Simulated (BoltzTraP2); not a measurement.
# GaN: S against the chemical potential

GaN in the cubic space group Fm3̄m, a = 4.181 Å. Bands from the unnamed code with r²SCAN, interpolated and summed by BoltzTraP2 with a constant relaxation time.

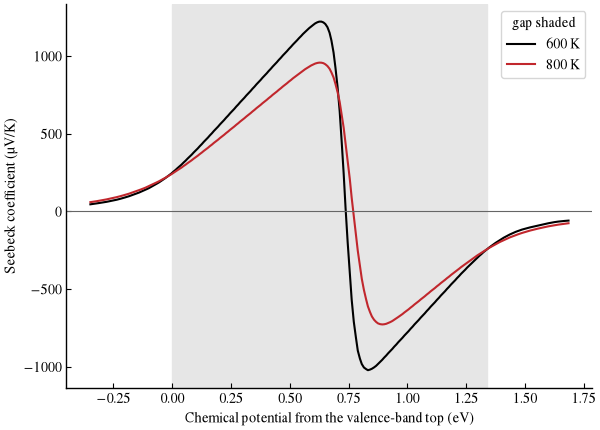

At 600 K S reaches 1222 µV/K on the hole side of the gap and −1022 µV/K on the electron side. It passes through zero at 0.74 eV, where the parts of holes and electrons cancel, close to the middle of the gap. The rule of Goldsmid and Sharp, E_g ≈ 2e|S|T at the largest |S|, gives 1.47 eV; the gap of these bands is 1.34 eV. r²SCAN tends to make gaps too small, and the peaks with them. GaN normally takes another structure (P6₃mc).

Values given without a source come from calculations.

Wall times in the study that this comes from, which may hold more runs than are used here (r2SCAN, GaN, 2 atoms), all on 2 threads of Intel Xeon 6975P-C (Granite Rapids), shared host:

| program | run | k-mesh | cutoff | dense mesh | wall time |
| --- | --- | --- | --- | --- | --- |
| unnamed code | SCF | 14×14×14 | 500 eV | – | 1.4 s |
| unnamed code | SCF, dense-mesh levels and bands, from a saved state | 14×14×14 | 500 eV | 24×24×24 | 2.9 s |
| BoltzTraP2 | BoltzTraP2 interpolation and integration | – | – | 24×24×24 | 6 s |
